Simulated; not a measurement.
# Bands of BN along high-symmetry lines

BN in the hexagonal space group P6₃/mmc, a = 2.498 Å and c = 6.636 Å. These bands were computed with PBEsol (a plane-wave cutoff of 420 eV and 12 × 12 × 4 k-points). Dots are the computed points. Zero is the top of the valence band.

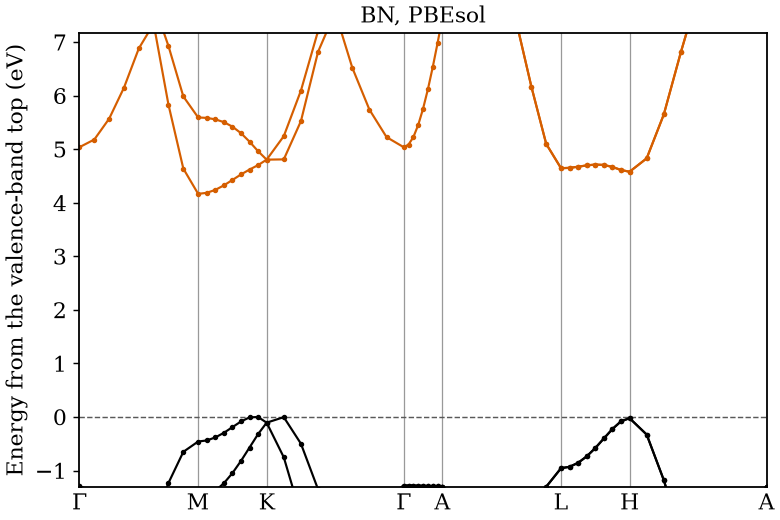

## Questions

1. Where on the path is the highest filled state?
2. Where does the lowest empty state lie?
3. Is the gap on this path direct, and how large is it?

## Answers

1. Between K and M (about 13 % of the way from K). Another maximum, between K and Γ (about 13 % of the way from K), lies only 3 meV lower.
2. At M.
3. Indirect, 4.17 eV; the smallest vertical gap is 4.60 eV.

Gaps from PBEsol tend to fall short of measured ones, often by a third or more.

Run times and hardware (PBEsol, BN, 4 atoms, k-mesh 12×12×4, cutoff 420 eV), all on 4 threads of Arm Neoverse V1, shared host:

| run | dense mesh | wall time |
| --- | --- | --- |
| SCF | – | 0.65 s |
| SCF, dense-mesh levels and bands, from a saved state | 30×30×10 | 3.2 s |
